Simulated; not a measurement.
Run report: LuWO$_{4}$, molecular dynamics (part 1 of 6)

LuWO$_{4}$ (disordered cell, 18 atoms in the cell), computed with DFT PBEsol, scalar-relativistic, plane waves, PAW, spin-polarised.

The structure derives from a Materials Project entry. It belongs to a series of runs on one base structure; here: quench, thermostat set-point from 2805 to 300 K. Figures and captions count atoms from 1; the log counts them from 0 in places.

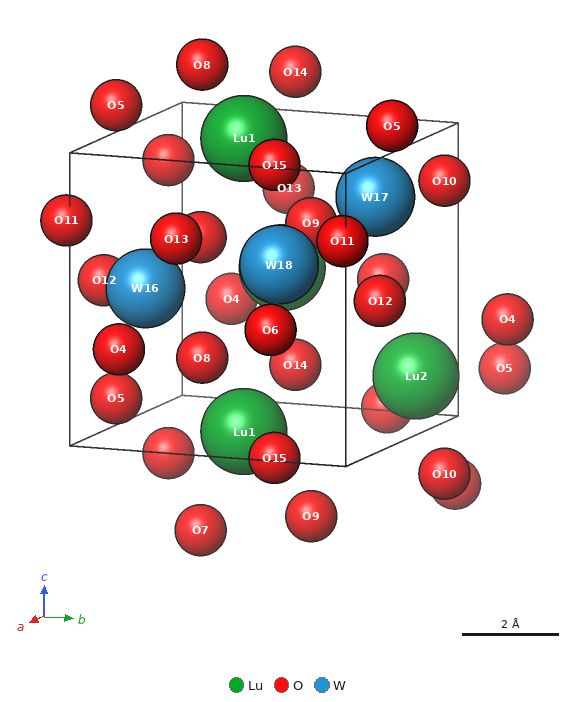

Fig. 1: The structure as given in the input (spheres-only view of the cell of the calculation, seen slightly off an axis; bonded neighbours outside the cell are drawn too; atoms are numbered from 1 in the order of the input). An atom can appear more than once, as a periodic image.

**The input**
```yaml
crystal:
  lattice:
    - [6.2205268712, 0.0, 0.0]
    - [0.0, 6.2205268712, 0.0]
    - [0.0, 0.0, 6.2205268712]
  atoms:
    - { symbol: Lu, position: [0.5436714594, 0.4445698668, 0.0016482402] }
    - { symbol: Lu, position: [0.0960183194, 0.885466745, 0.1449092036] }
    - { symbol: Lu, position: [0.2967471125, 0.482782894, 0.520917409] }
    - { symbol: O, position: [0.0923977126, 0.2158624893, 0.3605258104] }
    - { symbol: O, position: [0.7598922468, 0.0701003663, 0.126145368] }
    - { symbol: O, position: [0.0485428203, 0.7473494179, 0.4570284332] }
    - { symbol: O, position: [0.6061993087, 0.3134737665, 0.6665533953] }
    - { symbol: O, position: [0.7599949511, 0.3820907285, 0.286855557] }
    - { symbol: O, position: [0.5266862715, 0.6819299524, 0.7264756004] }
    - { symbol: O, position: [0.3953241613, 0.1109221409, 0.8789903725] }
    - { symbol: O, position: [0.9467621993, 0.9662317553, 0.7577054562] }
    - { symbol: O, position: [0.6499664935, 0.9804244675, 0.5034059044] }
    - { symbol: O, position: [0.0009981097, 0.3855437712, 0.7349274833] }
    - { symbol: O, position: [0.3234067907, 0.5412579442, 0.1981580137] }
    - { symbol: O, position: [0.8763014023, 0.6911236142, 0.9864487318] }
    - { symbol: W, position: [0.8515595396, 0.2136362348, 0.5270289235], spin: 0.4 }
    - { symbol: W, position: [0.6370310259, 0.9589568211, 0.855059734], spin: 0.4 }
    - { symbol: W, position: [0.8316022067, 0.6892528139, 0.6384200418], spin: 0.4 }
basis:
  ecutwfc: 420
kpoints:
  mp_grid: { grid: [1, 1, 1] }
hamiltonian:
  xc: pbesol
scf:
  occupations: { method: gaussian, width: 0.1 }
  lower_state_search: "off"
  convergence: { dr2_threshold: 1.0e-06 }
output:
  forces: true
  stress: true
  eigenvalues: true
  populations: true
magnetization:
  spin_polarized: true
md:
  timestep: 2.0
  n_steps: 240
  ensemble: nvt_langevin
  friction: 0.04
  temperature: 2805
  initial_velocities: maxwell_boltzmann
  seed: 851995
  temperature_schedule: [{ n_steps: 240, end_temperature: 300 }]
```

Machine: 8 threads of Arm Neoverse V1, 24 GiB of memory available, shared host.

Launched with:
```bash
dft run input.yaml --threads 8 --pin off --max-ram 14336MiB --backend cpu --events-out ev --progress --plain --runs-dir out
```

**Log**
```
Warning: md: disabling space-group detection — thermal motion breaks the input geometry's symmetry, so no spatial operation reduces the k-mesh or symmetrises the density; time reversal is kept, so that k and −k are solved as one point where they differ and the mesh holds both, and exact exchange and, on two spinor components, a DFT+U term hold to it where the run has them: on two components no moment then forms, and a state that bears one, which a typed moment (crystal.atoms[].spin; refused beside efield: under a hybrid functional) reaches, can lie lower, under hf by electronvolts; crystal.symmetry.detect: false (a key that needs symmetry detection or time reversal refuses this as the deck is read) with time_reversal: false beside it drops time reversal too
Warning: scf.convergence.dr2_threshold = 1e-6 eV is looser than this run's default, which is 1e-7 eV or tighter. The error in the forces grows as the threshold's square root, so leave the key out unless less accurate forces are enough
Warning: output.stress: scf.convergence.dr2_threshold = 1e-6 eV is looser than the 1.8e-9 eV advised for a printed stress (1e-10 eV for each atom of the cell: 18). What an SCF threshold leaves in a stress goes as its square root, and in the free energy as the threshold itself, and one threshold admits the most on a small cell: of the crystals measured, under no hybrid functional and no lock of the moments, on runs that ended without the residual-converged pass, on stresses that held no estimate of that error, the worst erred by over 100 MPa in a component at 1e-7 eV an atom and by under 5 at 1e-10. Set scf.convergence.dr2_threshold to 1.8e-9 eV or tighter. The threshold is an SCF's pass mark: one that does not reach it within its budget of iterations ends unconverged, or closes short of it on a stop that the run arms, and scf.convergence.dr2_threshold's page says what that costs each kind of run
Lu: projections on atomic orbitals take those of the free atom [Kr 4d10] 4f14 5s2 5p6 5d1 6s2, of charge +0.00 (hamiltonian.pseudopotentials.projection_atoms); the dataset's partial waves leave at most 5.1e-5 of an orbital's norm unspanned inside its sphere
Engine: dft, aarch64-unknown-linux-gnu
Pseudopotentials: kind: paw
Pseudopotential: Lu, paw, valence charge 25, recommended cutoff 420 eV (normal), Lu.paw
Pseudopotential: O, paw, valence charge 6, recommended cutoff 420 eV (normal), O.paw
Pseudopotential: W, paw, valence charge 14, recommended cutoff 420 eV (normal), W.paw
Functional definition: PBEsol
  exchange = pbesol_x
  correlation = pbesol_c
Crystal: 18 atoms, lattice volume = 240.703 Å³
Basis set: ecut = 420 eV, 4729 PW (Γ), exchange–correlation on 90×90×90 points (8 copies of the dense FFT grid, shifted against one another)
Bands: 115, of which v1, the nominal top of the filled ones, is band 95 counted from 1 (94 counted from 0)
Symmetry: 1 space group operations
k-points: 1
Non-local potential: Lu, projectors of the file, l = 0: 3, l = 1: 2, l = 2: 2, l = 3: 3
Non-local potential: O, projectors of the file, l = 0: 2, l = 1: 2, l = 2: 1
Non-local potential: W, projectors of the file, l = 0: 3, l = 1: 2, l = 2: 2, l = 3: 1
PAW form: soft (Blöchl's): semilocal exchange-correlation on the pseudo side does not see the compensation charge
PAW frozen core: Lu, regenerated for the run's functional, and the local potential with it (the file was generated under x = pbe(κ = 0.804, μ = 0.2195149727645171), c = pbe(β = 0.06672455060314922))
PAW frozen core: O, regenerated for the run's functional, and the local potential with it (the file was generated under x = pbe(κ = 0.804, μ = 0.2195149727645171), c = pbe(β = 0.06672455060314922))
PAW frozen core: W, regenerated for the run's functional, and the local potential with it (the file was generated under x = pbe(κ = 0.804, μ = 0.2195149727645171), c = pbe(β = 0.06672455060314922))
PAW one-centre angular grid: Lu, 590 points (default); XC on 64 Gauss nodes
PAW one-centre angular grid: O, 110 points (default); XC on 64 Gauss nodes
PAW one-centre angular grid: W, 590 points (default); XC on 64 Gauss nodes
Initial density: superposition of atomic densities (chi_scale 0.1, normalization cell, long waves kept (reshape's long-wave potential 0.32 eV rms))
Starting moments: Σ|m| = 1.2 μB on 3 of 18 sites
Initial wavefunctions: pseudopotential atomic-orbital guess
Functional: x = pbesol(κ = 0.804, μ = 0.12345679012345678), c = pbesol(β = 0.046)
SCF iter   1: F=—  HF=-81371.068553 eV  |F-HF|=—  |Δ(HF+E_count)|=         —  Δρ=7.60e-2 (↑7.60e-2 ↓6.90e-2)  dr2=1.54e2  dr2_m=1.54e-1  M=0.301 μB ∫|m|=0.399 μB  β_m=0.30  ethr=3.10e-3  ⟨swp⟩=6.0  Hψ=1063  notcnv=0
preconditioner: auto → Kerker (q_TF=auto, 2.621 Å⁻¹)  [metal: Δε(μ)=0.054 eV  Ē_g=12.034 eV  σ=0.100 eV  W_gap=0.30  n_scr=80 (ndim 8)  ℏωp=28.4 eV  f_vac=0.064  D(μ)=10.96/eV (n_scr^D=92)]
spin=Collinear: Kerker preconditioning applied to the charge; magnetization (m = ρ↑ − ρ↓) channel mixes plain (no charge-response kernel on spin).
SCF iter   2: F=—  HF=-81355.855279 eV  |F-HF|=—  |Δ(HF+E_count)|=    1.52e1  Δρ=4.57e-2 (↑4.57e-2 ↓4.09e-2)  dr2=5.51e1  dr2_m=8.36e-2  M=0.212 μB ∫|m|=0.317 μB  β_m=0.30  ethr=3.10e-3  ⟨swp⟩=4.0  Hψ=563  notcnv=0  defer=26
SCF iter   3: F=—  HF=-81345.298965 eV  |F-HF|=—  |Δ(HF+E_count)|=    1.06e1  Δρ=2.06e-2 (↑2.06e-2 ↓2.00e-2)  dr2=1.16e1  dr2_m=3.77e-2  M=0.360 μB ∫|m|=0.426 μB  β_m=0.30  ethr=3.10e-3  ⟨swp⟩=4.0  Hψ=474  notcnv=0  defer=32
SCF iter   4: F=—  HF=-81342.892604 eV  |F-HF|=—  |Δ(HF+E_count)|=    2.41e0  Δρ=1.38e-2 (↑1.26e-2 ↓1.38e-2)  dr2=3.61e0  dr2_m=2.11e-2  M=0.454 μB ∫|m|=0.510 μB  β_m=0.30  ethr=3.10e-3  ⟨swp⟩=12.0  Hψ=557  notcnv=0  defer=33
SCF iter   5: F=—  HF=-81342.471164 eV  |F-HF|=—  |Δ(HF+E_count)|=   4.21e-1  Δρ=1.03e-2 (↑1.03e-2 ↓1.03e-2)  dr2=1.20e0  dr2_m=1.20e-2  M=0.522 μB ∫|m|=0.573 μB  β_m=0.30  ethr=1.91e-3  ⟨swp⟩=6.0  Hψ=574  notcnv=0  defer=31
SCF iter   6: F=—  HF=-81342.371540 eV  |F-HF|=—  |Δ(HF+E_count)|=   9.96e-2  Δρ=6.33e-3 (↑6.18e-3 ↓6.33e-3)  dr2=4.74e-1  dr2_m=1.05e-2  M=0.611 μB ∫|m|=0.654 μB  β_m=0.30  ethr=6.36e-4  ⟨swp⟩=4.5  Hψ=492  notcnv=0  defer=26
SCF iter   7: F=—  HF=-81342.219334 eV  |F-HF|=—  |Δ(HF+E_count)|=   1.52e-1  Δρ=4.01e-3 (↑4.01e-3 ↓3.83e-3)  dr2=1.81e-1  dr2_m=9.19e-3  M=0.694 μB ∫|m|=0.736 μB  β_m=0.30  ethr=2.51e-4  ⟨swp⟩=3.5  Hψ=411  notcnv=0  defer=26
SCF iter   8: F=—  HF=-81342.212541 eV  |F-HF|=—  |Δ(HF+E_count)|=   6.79e-3  Δρ=2.97e-3 (↑2.66e-3 ↓2.97e-3)  dr2=4.82e-2  dr2_m=8.21e-3  M=0.765 μB ∫|m|=0.810 μB  β_m=0.30  ethr=9.57e-5  ⟨swp⟩=3.0  Hψ=535  notcnv=0  defer=26
SCF iter   9: F=—  HF=-81342.240367 eV  |F-HF|=—  |Δ(HF+E_count)|=   2.78e-2  Δρ=2.52e-3 (↑2.39e-3 ↓2.52e-3)  dr2=3.20e-2  dr2_m=7.47e-3  M=0.829 μB ∫|m|=0.879 μB  β_m=0.30  ethr=2.55e-5  ⟨swp⟩=2.0  Hψ=392  notcnv=0  defer=26
SCF iter  10: F=—  HF=-81342.255475 eV  |F-HF|=—  |Δ(HF+E_count)|=   1.51e-2  Δρ=2.13e-3 (↑2.13e-3 ↓2.00e-3)  dr2=1.37e-2  dr2_m=6.25e-3  M=0.875 μB ∫|m|=0.932 μB  β_m=0.30  ethr=1.70e-5  ⟨swp⟩=2.5  Hψ=389  notcnv=0  defer=26
SCF iter  11: F=—  HF=-81342.256033 eV  |F-HF|=—  |Δ(HF+E_count)|=   5.58e-4  Δρ=1.66e-3 (↑1.66e-3 ↓1.52e-3)  dr2=3.43e-3  dr2_m=4.79e-3  M=0.909 μB ∫|m|=0.972 μB  β_m=0.30  ethr=7.24e-6  ⟨swp⟩=2.0  Hψ=389  notcnv=0  defer=26
SCF iter  12: F=—  HF=-81342.258513 eV  |F-HF|=—  |Δ(HF+E_count)|=   2.48e-3  Δρ=1.37e-3 (↑1.37e-3 ↓1.22e-3)  dr2=1.68e-3  dr2_m=3.49e-3  M=0.932 μB ∫|m|=1.002 μB  β_m=0.30  ethr=1.82e-6  ⟨swp⟩=2.0  Hψ=407  notcnv=0  defer=26
Mixer restart at iter 12: flushing history
spin-set hold released at iteration 12 (site moments contracting): the magnetisation degrees of freedom join the quasi-Newton model from the next iteration; the mixer history was flushed
SCF iter  13: F=—  HF=-81342.260963 eV  |F-HF|=—  |Δ(HF+E_count)|=   2.45e-3  Δρ=1.15e-3 (↑1.15e-3 ↓1.03e-3)  dr2=1.41e-3  dr2_m=2.43e-3  M=0.948 μB ∫|m|=1.024 μB  β_m=0.46  ethr=8.91e-7  ⟨swp⟩=3.0  Hψ=422  notcnv=0  defer=26
SCF iter  14: F=—  HF=-81342.265326 eV  |F-HF|=—  |Δ(HF+E_count)|=   4.36e-3  Δρ=3.10e-4 (↑3.10e-4 ↓2.46e-4)  dr2=5.18e-4  dr2_m=1.37e-4  M=0.979 μB ∫|m|=1.080 μB  β_m=0.62  ethr=7.46e-7  ⟨swp⟩=3.0  Hψ=490  notcnv=0  defer=26
SCF iter  15: F=—  HF=-81342.265495 eV  |F-HF|=—  |Δ(HF+E_count)|=   1.69e-4  Δρ=1.55e-4 (↑1.46e-4 ↓1.55e-4)  dr2=2.89e-4  dr2_m=2.21e-5  M=0.985 μB ∫|m|=1.095 μB  β_m=0.54  ethr=2.74e-7  ⟨swp⟩=3.5  Hψ=485  notcnv=0  defer=26
SCF iter  16: F=—  HF=-81342.265481 eV  |F-HF|=—  |Δ(HF+E_count)|=   1.46e-5  Δρ=8.56e-5 (↑7.70e-5 ↓8.56e-5)  dr2=1.86e-4  dr2_m=5.50e-6  M=0.983 μB ∫|m|=1.091 μB  β_m=0.77  ethr=1.53e-7  ⟨swp⟩=2.0  Hψ=387  notcnv=0  defer=26
SCF iter  17: F=—  HF=-81342.265525 eV  |F-HF|=—  |Δ(HF+E_count)|=   4.43e-5  Δρ=9.45e-5 (↑8.26e-5 ↓9.45e-5)  dr2=9.76e-5  dr2_m=5.35e-6  M=0.984 μB ∫|m|=1.096 μB  β_m=0.70  ethr=9.82e-8  ⟨swp⟩=2.0  Hψ=353  notcnv=0  defer=26
SCF iter  18: F=—  HF=-81342.265524 eV  |F-HF|=—  |Δ(HF+E_count)|=   1.57e-6  Δρ=6.46e-5 (↑6.46e-5 ↓5.01e-5)  dr2=2.16e-5  dr2_m=5.52e-6  M=0.984 μB ∫|m|=1.096 μB  β_m=0.81  ethr=5.17e-8  ⟨swp⟩=2.0  Hψ=354  notcnv=0  defer=26
SCF iter  19: F=—  HF=-81342.265531 eV  |F-HF|=—  |Δ(HF+E_count)|=   7.15e-6  Δρ=2.47e-5 (↑1.76e-5 ↓2.47e-5)  dr2=1.04e-5  dr2_m=2.85e-7  M=0.983 μB ∫|m|=1.094 μB  β_m=0.90  ethr=1.14e-8  ⟨swp⟩=2.5  Hψ=390  notcnv=0  defer=26
SCF iter  20: F=—  HF=-81342.265534 eV  |F-HF|=—  |Δ(HF+E_count)|=   3.07e-6  Δρ=2.26e-5 (↑2.26e-5 ↓2.22e-5)  dr2=5.58e-6  dr2_m=1.10e-7  M=0.983 μB ∫|m|=1.094 μB  β_m=0.70  ethr=5.52e-9  ⟨swp⟩=3.0  Hψ=458  notcnv=0  defer=26
SCF iter  21: F=—  HF=-81342.265532 eV  |F-HF|=—  |Δ(HF+E_count)|=   2.16e-6  Δρ=9.11e-6 (↑9.11e-6 ↓7.17e-6)  dr2=1.00e-6  dr2_m=5.15e-8  M=0.983 μB ∫|m|=1.094 μB  β_m=0.71  ethr=2.95e-9  ⟨swp⟩=3.0  Hψ=424  notcnv=0  defer=26
iter 22 did not close the SCF: its close was put off for a magnetic moment that had not settled (scf_convergence_deferred on its scf_iter line)
SCF iter  22: F=-81342.265531 eV  HF=-81342.265532 eV  |F-HF|=2.57e-7  |Δ(HF+E_count)|=   2.44e-8  Δρ=5.65e-6 (↑5.61e-6 ↓5.65e-6)  dr2=4.71e-7  dr2_m=1.09e-8  M=0.983 μB ∫|m|=1.094 μB  β_m=0.70  ethr=5.29e-10  ⟨swp⟩=18.5  Hψ=1829  notcnv=0
iter 23 did not close the SCF: its close was put off for a magnetic moment that had not settled (scf_convergence_deferred on its scf_iter line)
SCF iter  23: F=-81342.265532 eV  HF=-81342.265532 eV  |F-HF|=1.02e-7  |Δ(HF+E_count)|=   2.34e-8  Δρ=3.63e-6 (↑3.63e-6 ↓3.28e-6)  dr2=2.31e-7  dr2_m=3.89e-9  M=0.983 μB ∫|m|=1.094 μB  β_m=0.80  ethr=2.49e-10  ⟨swp⟩=3.0  Hψ=985  notcnv=0
SCF iter  24: F=-81342.265532 eV  HF=-81342.265532 eV  |F-HF|=4.64e-8  |Δ(HF+E_count)|=   1.16e-8  Δρ=1.95e-6 (↑1.76e-6 ↓1.95e-6)  dr2=6.89e-8  dr2_m=6.45e-10  M=0.983 μB ∫|m|=1.094 μB  ethr=1.22e-10  ⟨swp⟩=3.0  Hψ=931  notcnv=0
SCF 1 converged in 24 iterations: F = -81342.265532 eV  dr2 = 6.89e-8
  greatest PAW one-centre occupation: 1.000 electrons in one spin orbital (limit 2), on the W atom at site 15 (counted from 0), in its partial waves of l = 0
md step     0: t =     0.00 fs  T =  2649.2 K (target 2805.0 K)  F+E_penalty+E_count = -81342.26553166 eV  E_kin = 6.163763 eV  P_inst = 3.8707 GPa  (24 SCF iters)
Initial density: handed on by an earlier stage of this run
Starting moments: Σ|m| = 1.2 μB on 3 of 18 sites; this step starts from the density that it was given
Initial wavefunctions: those handed on with the density
iter 1 solved again at ethr=4.42e-5 eV; its pass at ethr=3.10e-3 eV (dr2=8.35e-2 eV) is discarded
SCF iter   1: F=—  HF=-81342.260066 eV  |F-HF|=—  |Δ(HF+E_count)|=         —  Δρ=3.74e-3 (↑3.74e-3 ↓3.54e-3)  dr2=8.34e-2  dr2_m=1.66e-3  M=0.980 μB ∫|m|=1.086 μB  β_m=0.30  ethr=4.42e-5  ⟨swp⟩=3.0  Hψ=1143  notcnv=0
preconditioner: auto → Resta (q_TF=auto, 2.621 Å⁻¹)  ε∞=6.8  [insulator: Δε(μ)=0.329 eV  Ē_g=12.564 eV  σ=0.100 eV  W_gap=0.98  n_scr=80 (ndim 8)  ℏωp=30.2 eV  f_vac=0.143  D(μ)=0.75/eV (n_scr^D=0)  ε∞_Penn≈6.8]
spin=Collinear: Resta preconditioning applied to the charge; magnetization (m = ρ↑ − ρ↓) channel mixes plain (no charge-response kernel on spin).
SCF iter   2: F=—  HF=-81342.249104 eV  |F-HF|=—  |Δ(HF+E_count)|=   1.10e-2  Δρ=2.30e-3 (↑2.29e-3 ↓2.30e-3)  dr2=2.55e-2  dr2_m=6.93e-4  M=0.982 μB ∫|m|=1.089 μB  β_m=0.45  ethr=4.41e-5  ⟨swp⟩=2.0  Hψ=234  notcnv=0
SCF iter   3: F=—  HF=-81342.245819 eV  |F-HF|=—  |Δ(HF+E_count)|=   3.28e-3  Δρ=9.81e-4 (↑9.81e-4 ↓9.22e-4)  dr2=5.79e-3  dr2_m=1.78e-4  M=0.982 μB ∫|m|=1.090 μB  β_m=0.56  ethr=1.35e-5  ⟨swp⟩=2.0  Hψ=389  notcnv=0
SCF iter   4: F=—  HF=-81342.245205 eV  |F-HF|=—  |Δ(HF+E_count)|=   6.14e-4  Δρ=4.23e-4 (↑3.77e-4 ↓4.23e-4)  dr2=1.22e-3  dr2_m=2.06e-5  M=0.983 μB ∫|m|=1.091 μB  β_m=0.58  ethr=3.07e-6  ⟨swp⟩=2.0  Hψ=376  notcnv=0
SCF iter   5: F=—  HF=-81342.245052 eV  |F-HF|=—  |Δ(HF+E_count)|=   1.53e-4  Δρ=1.71e-4 (↑1.71e-4 ↓1.44e-4)  dr2=2.99e-4  dr2_m=3.77e-6  M=0.983 μB ∫|m|=1.091 μB  β_m=0.62  ethr=6.44e-7  ⟨swp⟩=2.0  Hψ=413  notcnv=0
SCF iter   6: F=—  HF=-81342.245045 eV  |F-HF|=—  |Δ(HF+E_count)|=   6.61e-6  Δρ=9.27e-5 (↑7.55e-5 ↓9.27e-5)  dr2=7.49e-5  dr2_m=8.16e-7  M=0.983 μB ∫|m|=1.091 μB  β_m=0.67  ethr=1.58e-7  ⟨swp⟩=2.0  Hψ=419  notcnv=0
SCF iter   7: F=—  HF=-81342.245049 eV  |F-HF|=—  |Δ(HF+E_count)|=   4.08e-6  Δρ=4.88e-5 (↑4.88e-5 ↓4.79e-5)  dr2=2.84e-5  dr2_m=2.25e-7  M=0.983 μB ∫|m|=1.091 μB  β_m=0.74  ethr=3.96e-8  ⟨swp⟩=2.0  Hψ=355  notcnv=0
SCF iter   8: F=—  HF=-81342.245054 eV  |F-HF|=—  |Δ(HF+E_count)|=   4.78e-6  Δρ=2.75e-5 (↑2.75e-5 ↓2.54e-5)  dr2=7.73e-6  dr2_m=2.42e-8  M=0.983 μB ∫|m|=1.091 μB  β_m=0.69  ethr=1.50e-8  ⟨swp⟩=2.0  Hψ=353  notcnv=0
SCF iter   9: F=—  HF=-81342.245055 eV  |F-HF|=—  |Δ(HF+E_count)|=   5.40e-7  Δρ=1.18e-5 (↑1.16e-5 ↓1.18e-5)  dr2=1.46e-6  dr2_m=3.62e-9  M=0.983 μB ∫|m|=1.091 μB  β_m=0.71  ethr=4.09e-9  ⟨swp⟩=2.0  Hψ=418  notcnv=0
iter 10 did not close the SCF: its close was put off for a magnetic moment that had not settled (scf_convergence_deferred on its scf_iter line)
SCF iter  10: F=-81342.245055 eV  HF=-81342.245055 eV  |F-HF|=1.32e-8  |Δ(HF+E_count)|=   2.93e-7  Δρ=5.69e-6 (↑5.69e-6 ↓5.13e-6)  dr2=4.33e-7  dr2_m=4.06e-9  M=0.983 μB ∫|m|=1.091 μB  β_m=0.79  ethr=5.29e-10  ⟨swp⟩=9.5  Hψ=1321  notcnv=0
SCF iter  11: F=-81342.245055 eV  HF=-81342.245055 eV  |F-HF|=2.18e-8  |Δ(HF+E_count)|=   1.65e-7  Δρ=3.39e-6 (↑3.06e-6 ↓3.39e-6)  dr2=1.23e-7  dr2_m=8.34e-10  M=0.983 μB ∫|m|=1.091 μB  ethr=2.29e-10  ⟨swp⟩=3.0  Hψ=967  notcnv=0
SCF 2 converged in 11 iterations: F = -81342.245055 eV  dr2 = 1.23e-7
[... from here on the iterations of each SCF are left out, up to the last one ...]
md step     1: t =     2.00 fs  T =  2736.6 K (target 2799.8 K)  F+E_penalty+E_count = -81342.24505529 eV  E_kin = 6.367103 eV  P_inst = 5.7687 GPa  (11 SCF iters)
[... from here on the SCF iterations and repeated set-up lines of each step are left out, up to the last step ...]
SCF 3 converged in 10 iterations: F = -81342.149986 eV  dr2 = 3.79e-7
md step     2: t =     4.00 fs  T =  2533.7 K (target 2789.3 K)  F+E_penalty+E_count = -81342.14998649 eV  E_kin = 5.895060 eV  P_inst = 7.2033 GPa  (10 SCF iters)
SCF 4 converged in 9 iterations: F = -81341.888104 eV  dr2 = 6.27e-7
md step     3: t =     6.00 fs  T =  2587.8 K (target 2778.9 K)  F+E_penalty+E_count = -81341.88810401 eV  E_kin = 6.020946 eV  P_inst = 8.5473 GPa  (9 SCF iters)
SCF 5 converged in 9 iterations: F = -81341.548146 eV  dr2 = 5.07e-7
md step     4: t =     8.00 fs  T =  2283.3 K (target 2768.5 K)  F+E_penalty+E_count = -81341.54814645 eV  E_kin = 5.312608 eV  P_inst = 9.0031 GPa  (9 SCF iters)
SCF 6 converged in 10 iterations: F = -81341.370053 eV  dr2 = 3.80e-7
```

Timing: the PBEsol dynamics run behind this (18 atoms in its input) took 5.8 min of wall time on 8 threads of Arm Neoverse V1. The machine was shared, so the time is rough. The program was a development build.
